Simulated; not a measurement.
## Geometry relaxation, with input and output: CHClS₂

CHClS₂, SMILES Cl.S=C=S, computed with RKS PBE0-D4/def2-TZVP.

Figures and captions count atoms from 1; the log counts them from 0 in places.

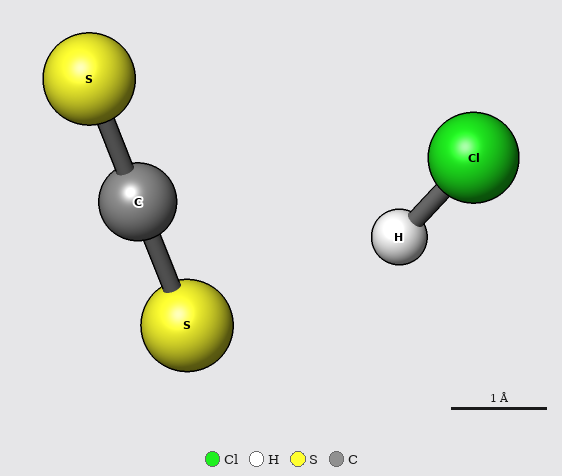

The structure as given in the input (ball-and-stick view, seen at a tilt). Bond lengths as drawn: Cl–H 1.30 Å and C–S 1.56 to 1.58 Å.

Input file
```yaml
crystal:
  periodic: [false, false, false]
  atoms:
    - {symbol: Cl, position_ang: [0.346127, 0.311132, -2.351386]}
    - {symbol: H, position_ang: [-0.333621, -0.357983, -1.464373]}
    - {symbol: S, position_ang: [1.068259, 1.098909, 1.639289]}
    - {symbol: C, position_ang: [-0.001836, 0.018034, 1.274333]}
    - {symbol: S, position_ang: [-1.079029, -1.070092, 0.902037]}
basis:
  gaussian: {orbitals: def2-TZVP}
hamiltonian: {xc: pbe0, dispersion: d4}
relax: {f_tol: 0.005, max_steps: 200}
```

Machine: 4 threads of Intel Xeon, 31 GiB of memory available, shared host.

Run as:
```bash
dft run in.yaml --threads 4 --pin off --events-out ev --progress --plain --max-ram 9574MiB
```

The program's output
```
Functional definition: PBE0
  name "PBE0"
  cite "Adamo & Barone, J. Chem. Phys. 110, 6158 (1999) doi:10.1063/1.478522"
  cite "Perdew, Burke & Ernzerhof, Phys. Rev. Lett. 77, 3865 (1996) doi:10.1103/PhysRevLett.77.3865"
  parent pbe
  parameter a = 0.25
  parameter kappa = 0.804
  parameter beta = 0.06672455060314922
  exchange = (1 - a)*pbe_x(kappa = kappa, mu = beta*pi^2/3) + a*exact_x
  correlation = pbe_c(beta = beta)
1034 factors; their error is unknown
mean field evaluation 1: about -35232.8941 eV, gradient 3.1e1 eV
mean field evaluation 2: about -35226.8708 eV, gradient 5.6e1 eV
mean field evaluation 4: about -35235.1227 eV, gradient 1.9e0 eV
mean field evaluation 8: about -35235.2221 eV, gradient 1.6e-1 eV
mean field evaluation 16: about -35235.2221 eV, gradient 1.4e-5 eV
mean field -35235.22209380 eV, -1294.8705286560 hartree, gradient 1.4e-5 eV, S^2 0.000000; 0 other end points of the search recorded, 0 dependent functions left out
the calculation of the forces begins
reference -35235.22211930 eV, -1294.8705295929 hartree; 28, 28 occupied and 120, 120 virtual orbitals, 1034 factors
relax step   1: F+E_penalty+E_count = -35235.34218472 eV  Δ(F+E_penalty+E_count) = +0.000e0 eV  max|allowed force component| = 8.273e-1 eV/Å  Δτ_max = 0.0000 Å  (28 SCF iters, accepted)
these checks for a lower state are left out or cut short: starts, cluster_reference, orbital_swaps, neighbouring_geometries, increment
1034 factors; their error is unknown
mean field -35235.22682473 eV, -1294.8707025142 hartree, gradient 1.6e-5 eV, S^2 0.000000; 0 other end points of the search recorded, 0 dependent functions left out
the calculation of the forces begins
reference -35235.22685094 eV, -1294.8707034775 hartree; 28, 28 occupied and 120, 120 virtual orbitals, 1034 factors
relax step   2: F+E_penalty+E_count = -35235.34090398 eV  Δ(F+E_penalty+E_count) = +1.281e-3 eV  max|allowed force component| = 1.059e0 eV/Å  Δτ_max = 0.1965 Å  (38 SCF iters, rejected (line search))
these checks for a lower state are left out or cut short: starts, cluster_reference, orbital_swaps, neighbouring_geometries, increment
1034 factors; their error is unknown
mean field -35235.25043466 eV, -1294.8715701631 hartree, gradient 1.4e-5 eV, S^2 0.000000; 0 other end points of the search recorded, 0 dependent functions left out
the calculation of the forces begins
reference -35235.25046041 eV, -1294.8715711096 hartree; 28, 28 occupied and 120, 120 virtual orbitals, 1034 factors
relax step   3: F+E_penalty+E_count = -35235.36846778 eV  Δ(F+E_penalty+E_count) = -2.628e-2 eV  max|allowed force component| = 4.580e-1 eV/Å  Δτ_max = 0.0957 Å  (32 SCF iters, accepted)
these checks for a lower state are left out or cut short: starts, cluster_reference, orbital_swaps, neighbouring_geometries, increment
1034 factors; their error is unknown
mean field evaluation 32: about -35235.1647 eV, gradient 1.5e0 eV
mean field -35235.25850183 eV, -1294.8718666263 hartree, gradient 1.4e-5 eV, S^2 0.000000; 0 other end points of the search recorded, 0 dependent functions left out
the calculation of the forces begins
reference -35235.25852776 eV, -1294.8718675790 hartree; 28, 28 occupied and 120, 120 virtual orbitals, 1034 factors
relax step   4: F+E_penalty+E_count = -35235.37484393 eV  Δ(F+E_penalty+E_count) = -6.376e-3 eV  max|allowed force component| = 2.864e-1 eV/Å  Δτ_max = 0.0387 Å  (32 SCF iters, accepted)
these checks for a lower state are left out or cut short: starts, cluster_reference, orbital_swaps, neighbouring_geometries, increment
1034 factors; their error is unknown
mean field -35235.26126275 eV, -1294.8719680883 hartree, gradient 2.4e-5 eV, S^2 0.000000; 0 other end points of the search recorded, 0 dependent functions left out
the calculation of the forces begins
reference -35235.26128877 eV, -1294.8719690444 hartree; 28, 28 occupied and 120, 120 virtual orbitals, 1034 factors
relax step   5: F+E_penalty+E_count = -35235.37705987 eV  Δ(F+E_penalty+E_count) = -2.216e-3 eV  max|allowed force component| = 1.111e-1 eV/Å  Δτ_max = 0.0585 Å  (31 SCF iters, accepted)
these checks for a lower state are left out or cut short: starts, cluster_reference, orbital_swaps, neighbouring_geometries, increment
1034 factors; their error is unknown
mean field -35235.26251969 eV, -1294.8720142800 hartree, gradient 1.5e-5 eV, S^2 0.000000; 0 other end points of the search recorded, 0 dependent functions left out
the calculation of the forces begins
reference -35235.26254578 eV, -1294.8720152385 hartree; 28, 28 occupied and 120, 120 virtual orbitals, 1034 factors
relax step   6: F+E_penalty+E_count = -35235.37765156 eV  Δ(F+E_penalty+E_count) = -5.917e-4 eV  max|allowed force component| = 2.718e-2 eV/Å  Δτ_max = 0.0310 Å  (30 SCF iters, accepted)
these checks for a lower state are left out or cut short: starts, cluster_reference, orbital_swaps, neighbouring_geometries, increment
1034 factors; their error is unknown
mean field -35235.26254762 eV, -1294.8720153062 hartree, gradient 1.4e-5 eV, S^2 0.000000; 0 other end points of the search recorded, 0 dependent functions left out
the calculation of the forces begins
reference -35235.26257370 eV, -1294.8720162648 hartree; 28, 28 occupied and 120, 120 virtual orbitals, 1034 factors
relax step   7: F+E_penalty+E_count = -35235.37768201 eV  Δ(F+E_penalty+E_count) = -3.046e-5 eV  max|allowed force component| = 2.376e-3 eV/Å  Δτ_max = 0.0053 Å  (32 SCF iters, accepted)
1034 factors; their error is unknown
mean field evaluation 64: about -35235.0415 eV, gradient 7.8e0 eV
```

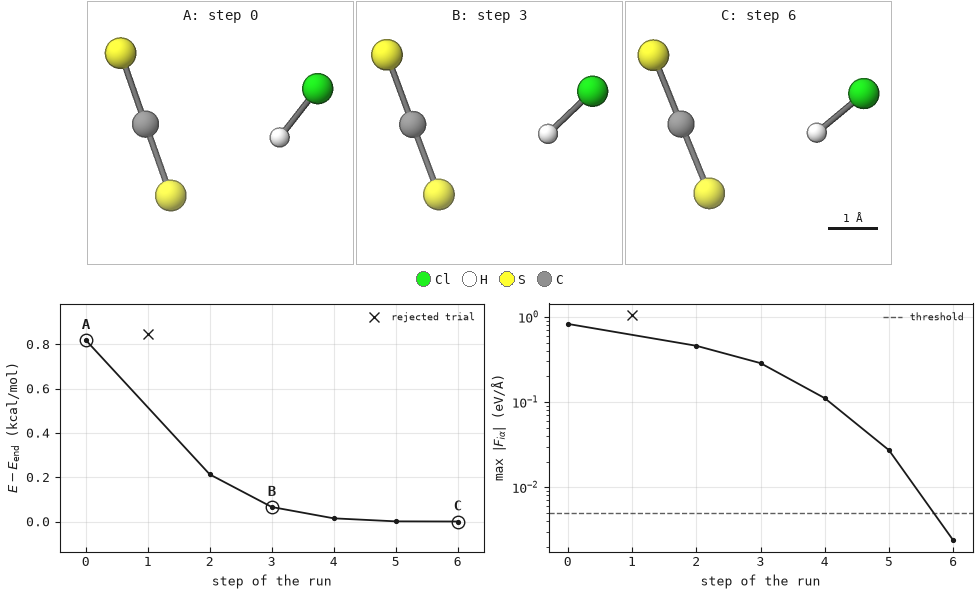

Frames of the relaxation (ball-and-stick view, seen at a tilt) above the curves, on which the letters mark them (the first geometry is step 0 here and step 1 in the log).

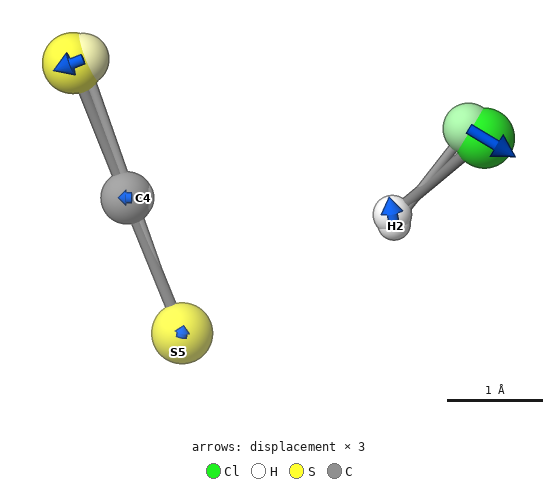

Start (faint) and end (solid) with the displacements as blue arrows, magnified 3 times (ball-and-stick view, seen at a tilt). The two geometries are laid on each other by the best rigid fit. The atom that moves furthest after the best rigid fit is Cl1 (0.20 Å). By element the largest moves are Cl 0.20 Å, S 0.12 Å, H 0.10 Å, C 0.05 Å. Among the contacts that change: C4–S5 1.576 → 1.554 Å, S3–C4 1.564 → 1.543 Å, Cl1–H2 1.303 → 1.285 Å. After 6 geometry steps the energy has fallen by 0.82 kcal/mol. Largest force component: 0.83 eV/Å at the start, 0.0024 eV/Å at the end. The line search rejected the trial step at point 1 (counted from 0) and went back. (Atoms are counted from 1 in the order of the input.)

```
mean field -35235.26254762 eV, -1294.8720153062 hartree, gradient 1.6e-5 eV, S^2 0.000000; 1 other end points of the search recorded, 0 dependent functions left out
the calculation of the forces begins
reference -35235.26257370 eV, -1294.8720162648 hartree; 28, 28 occupied and 120, 120 virtual orbitals, 1034 factors
Total energy: -35235.37770810 eV, -1294.8762473759 hartree
Atom 0 at     0.266250     0.228402    -2.508730 Å, force     0.000110     0.000113    -0.000330 eV/Å
Atom 1 at    -0.262290    -0.286157    -1.456439 Å, force    -0.000346    -0.000359     0.000029 eV/Å
Atom 2 at     1.043274     1.075561     1.751709 Å, force     0.001416     0.001426     0.000256 eV/Å
Atom 3 at     0.000552     0.021225     1.325421 Å, force    -0.002372    -0.002376     0.000475 eV/Å
Atom 4 at    -1.047887    -1.039030     0.887939 Å, force     0.001192     0.001195    -0.000430 eV/Å
Dipole moment:    -0.056229    -0.051084     0.346310 e Å
```

Trajectory as extended XYZ (Å, eV, eV/Å), 7 frames, from step=1 to step=7
```
5
Properties=species:S:1:pos:R:3:forces:R:3 step=1 energy=-35235.34219
Cl    0.3461    0.3111   -2.3514   -0.2745  -0.2711   0.3024
H    -0.3336   -0.3580   -1.4644    0.2868   0.2829  -0.3363
S     1.0683    1.0989    1.6393   -0.8190  -0.8273  -0.2828
C    -0.0018    0.0180    1.2743    0.0515   0.0525   0.0526
S    -1.0790   -1.0701    0.9020    0.7552   0.7629   0.2641
5
Properties=species:S:1:pos:R:3:forces:R:3 step=2 energy=-35235.34090 accepted=F
Cl    0.2947    0.2566   -2.5330   -0.4970  -0.4829   1.0591
H    -0.2322   -0.2555   -1.4253    0.4773   0.4635  -1.0316
S     1.0445    1.0756    1.6773   -0.3334  -0.3368  -0.1162
C    -0.0185    0.0021    1.3224   -0.0301  -0.0301   0.0125
S    -1.0885   -1.0788    0.9585    0.3833   0.3863   0.0762
5
Properties=species:S:1:pos:R:3:forces:R:3 step=3 energy=-35235.36847
Cl    0.3111    0.2747   -2.4326   -0.2776  -0.2720   0.4472
H    -0.2859   -0.3095   -1.4289    0.2767   0.2708  -0.4580
S     1.0503    1.0813    1.6664   -0.2184  -0.2207  -0.0814
C    -0.0062    0.0139    1.2904    0.0084   0.0089   0.0299
S    -1.0694   -1.0604    0.9048    0.2109   0.2129   0.0623
5
Properties=species:S:1:pos:R:3:forces:R:3 step=4 energy=-35235.37484
Cl    0.3017    0.2647   -2.4688   -0.1710  -0.1674   0.2864
H    -0.2805   -0.3046   -1.4590    0.1687   0.1651  -0.2818
S     1.0465    1.0779    1.6974   -0.0194  -0.0196  -0.0086
C    -0.0049    0.0156    1.3128   -0.0256  -0.0257   0.0008
S    -1.0629   -1.0536    0.9176    0.0473   0.0476   0.0032
5
Properties=species:S:1:pos:R:3:forces:R:3 step=5 energy=-35235.37706
Cl    0.2670    0.2294   -2.5000   -0.0485  -0.0471   0.1058
H    -0.2478   -0.2712   -1.4292    0.0446   0.0430  -0.1111
S     1.0424    1.0742    1.7233   -0.0355  -0.0360  -0.0159
C    -0.0044    0.0160    1.3133   -0.0096  -0.0094   0.0103
S    -1.0573   -1.0484    0.8925    0.0491   0.0495   0.0109
5
Properties=species:S:1:pos:R:3:forces:R:3 step=6 energy=-35235.37765
Cl    0.2671    0.2293   -2.5091   -0.0038  -0.0037   0.0084
H    -0.2598   -0.2837   -1.4549    0.0028   0.0027  -0.0078
S     1.0432    1.0754    1.7464   -0.0098  -0.0098   0.0027
C    -0.0010    0.0196    1.3263    0.0271   0.0272  -0.0009
S    -1.0496   -1.0407    0.8912   -0.0163  -0.0164  -0.0025
5
Properties=species:S:1:pos:R:3:forces:R:3 step=7 energy=-35235.37768
Cl    0.2662    0.2284   -2.5087    0.0001   0.0001  -0.0003
H    -0.2623   -0.2862   -1.4564   -0.0003  -0.0004   0.0000
S     1.0433    1.0756    1.7517    0.0014   0.0014   0.0003
C     0.0006    0.0212    1.3254   -0.0024  -0.0024   0.0005
S    -1.0479   -1.0390    0.8879    0.0012   0.0012  -0.0004
```

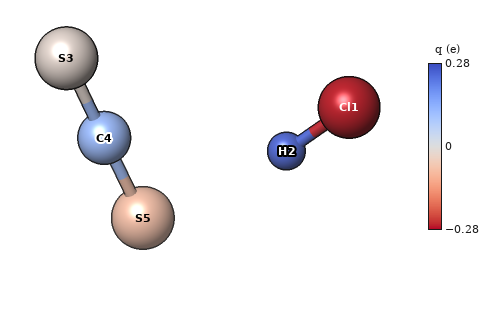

Mulliken charges, as the colour of each atom (ball-and-stick view, seen at a tilt; atoms are numbered from 1 in the order of the input; Mulliken charges depend strongly on the basis). By element: Cl −0.26, H +0.25, S −0.09 to −0.02 and C +0.12 e.

Results in brief

- outcome: converged
- total energy: −35235.3777 eV
- mean-field energy: −35235.2626 eV
- dispersion energy: −0.1151 eV
- SCF solution under orbital rotations: stable
- largest force (length of the vector) at the end: 0.003 eV/Å
- dipole moment: 1.70 D
- wall time: 6.5 s (CPU time 22 s)
- peak memory: 0.38 GiB
